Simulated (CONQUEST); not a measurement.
System: Pb, space group Fm-3m (No. 225).

Structure:
```yaml
crystal:
  lattice:
    - [3.50021, 0.00000, 0.00000]
    - [0.00000, 3.50021, 0.00000]
    - [0.00000, 0.00000, 4.95004]
  atoms:
    - { symbol: Pb, position: [0.00000, 0.00000, 0.00000] }
    - { symbol: Pb, position: [0.50000, 0.50000, 0.50000] }
```

Calculation (CONQUEST 1.3): DFT in numerical atomic orbitals with pseudopotentials, no spin polarisation; energies at scaled volumes of the given cell, shape and fractions fixed, counted from the fit's minimum, third-order Birch-Murnaghan fit. Level: PBEsol.

k mesh 8×8×6; occupations Fermi–Dirac; smearing width 0.05 eV; potentials PseudoDojo NC PBEsol; program settings basis DZP, grid points 36,36,48.

What does the calculation give for the energy and pressure against volume? The volume takes the values 28.50, 29.11, 29.72, 30.32, 30.93, 31.54, 32.14 Å³/atom.

A third-order Birch–Murnaghan fit gives V0 = 30.46 Å³/atom, B0 = 43.5 GPa and B′ = 5.1. The energy is 19.66 meV/atom at volume 28.50 Å³/atom and 11.46 meV/atom at 32.14 Å³/atom; the lowest computed point is at volume 30.32 Å³/atom (0.64 meV/atom), and no other minimum shows. The pressure falls from 3.69 GPa at volume 28.50 Å³/atom to −2.23 GPa at 32.14 Å³/atom, and changes sign near 30.47 Å³/atom.

```tsv
volume (Å³/atom)	energy (meV/atom)	pressure (GPa)
28.50	19.66	3.69
29.11	8.61	2.16
29.72	2.51	0.94
30.32	0.64	0.16
30.93	0.79	-0.51
31.54	4.49	-1.35
32.14	11.46	-2.23
```

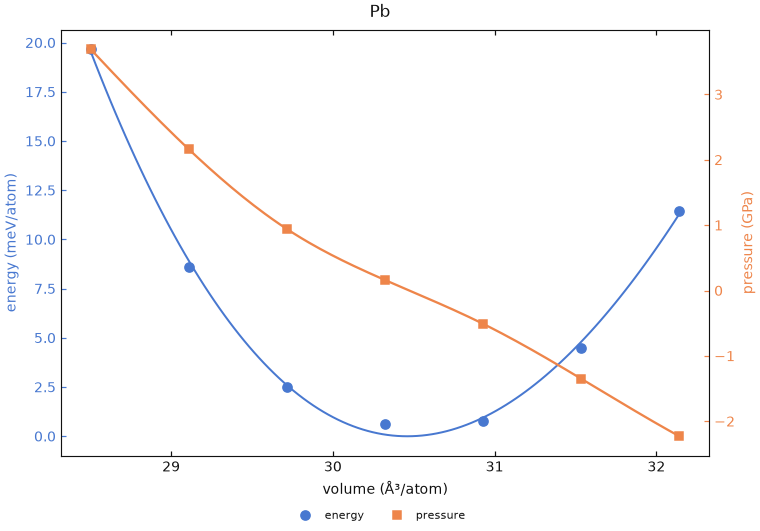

Keep in mind: spin-orbit coupling left out, heavy elements.

Run time: the PBEsol equation of state behind this needed 2.9 min of wall time on one thread of Intel Xeon 6975P-C (Granite Rapids). The host was shared with other jobs, which can slow a run.
